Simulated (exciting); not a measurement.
Consider AgI, space group P2_1/m.

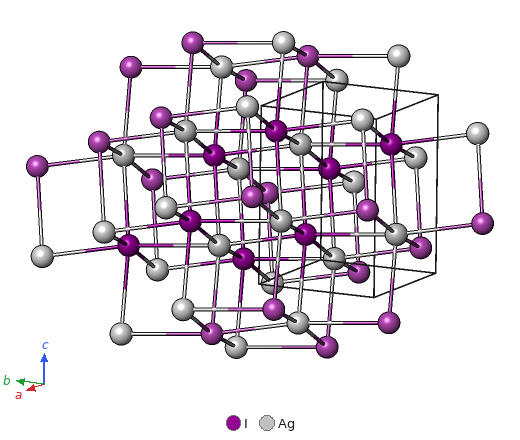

The structure (iodine purple, silver light grey). 2×2×1 cells are drawn. Some periodic images of atoms are drawn too.

```xyz
4
Lattice="4.3498 0.0000 0.0000 0.0000 4.3964 0.0000 -0.1673 0.0000 6.0948" Properties=species:S:1:pos:R:3 pbc="T T T"
I     1.1006    1.0991    4.5184
I     3.0818    3.2973    1.5764
Ag    3.4319    3.2973    4.7341
Ag    0.7505    1.0991    1.3607
```

Absorber: atom 1, with 3 Ag at 2.98 Å, 1 Ag at 3.18 Å and 2 Ag at 3.21 Å (distorted octahedral, site symmetry m). Method: exciting, all-electron LAPW+lo, LDA, exchange and screened direct term (singlet BSE), 3×3×2 shifted k points, 39 conduction bands, |G+q| up to 3 bohr⁻¹ (2 in the exchange term), full RPA screening with nempty = 72, Lorentzian half width 1.54 eV.

Question: What does the I L₃ spectrum look like, and is there a bound core exciton?

Bound core exciton? Undecided on this mesh: the first bright state (over 5 % of the brightest) lies at 0.43 eV from the Kohn–Sham onset and at -0.42 eV from the lowest bare transition of its own mesh. Maxima (height): 11.8 eV (1.00).

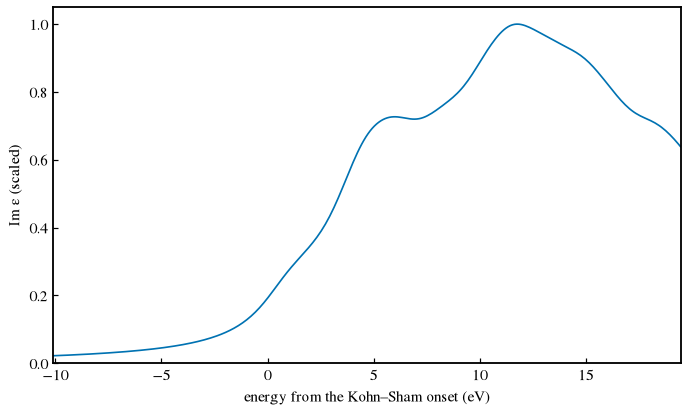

Energy from the Kohn–Sham onset, core level to the lowest empty state found on the meshes used; Im ε in relative units.

With 18 k points the binding energies are rough, and fine structure above the first lines is partly noise of the mesh. The kernel cutoff is low for a compact core orbital, so the effect of exchange is a lower bound. The zero comes from the unshifted 4×3×3 ground-state mesh; it is exact only where the band minimum lies on that mesh. The conduction states carry no spin here, so the exchange coupling to the spinor core hole is only partly held. This core level is treated alone, with no coupling to its spin–orbit partner. The structure is a Materials Project entry, computed there, and may be a hypothetical form.

Wall times in the study that this comes from, which may hold more runs than are used here (exciting, LDA, LAPW, AgI, 4 atoms), all on 4 MPI ranks of Arm Neoverse V2, shared host:

| run | k-mesh | empty bands | runs | wall time |
| --- | --- | --- | --- | --- |
| SCF | 4×3×3 | – | 2 | 42 to 44 s each |
| core-level BSE | 3×3×2 | 39 | 1 | 8.1 min |

Each time is that of one step. Some steps read the files of earlier runs, which need not all be listed here.

[Banner, clock and machine lines of the logs are left out without a mark of their own.]

[Logs are printed without paths, hosts, clocks, repeated set-up lines and the standing remarks that a program may print on its own settings, such as how far it seeks lower states.]

[Hosts, paths, dates, database ids (printed as entryN), source tags and the programs' standing remarks are cut or masked in the printed files.]
